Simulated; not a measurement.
# Structure of Li₃Al₂

Li₃Al₂ (space group R3̄m, No. 166), with a = 4.448 Å and c = 14.152 Å. Cell and atoms were relaxed with r²SCAN.

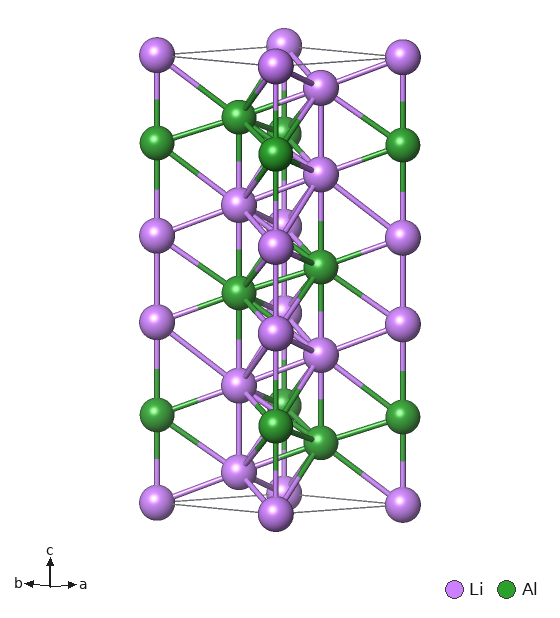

Of the 9 Li atoms in the cell, 6 have seven Li and seven Al neighbours, 2.74–3.24 Å away. The other 3 have six Li and two Al neighbours, 2.75–2.78 Å away, at the corners of a cube. Each Al has 11 Li and three Al neighbours, 2.70–3.22 Å away.

The conventional cell holds 3 formula units in 242.5 Å³, which makes a density of 1.54 g/cm³. The structure is taken as given: this run doesn't tell whether it is the form that the compound takes at room conditions.

Measured cost: 62 s on 1 thread of Arm Neoverse V1, shared host (cell relaxation, r2SCAN, Li3Al2, 5 atoms, k-mesh 10×10×10, cutoff 500 eV).
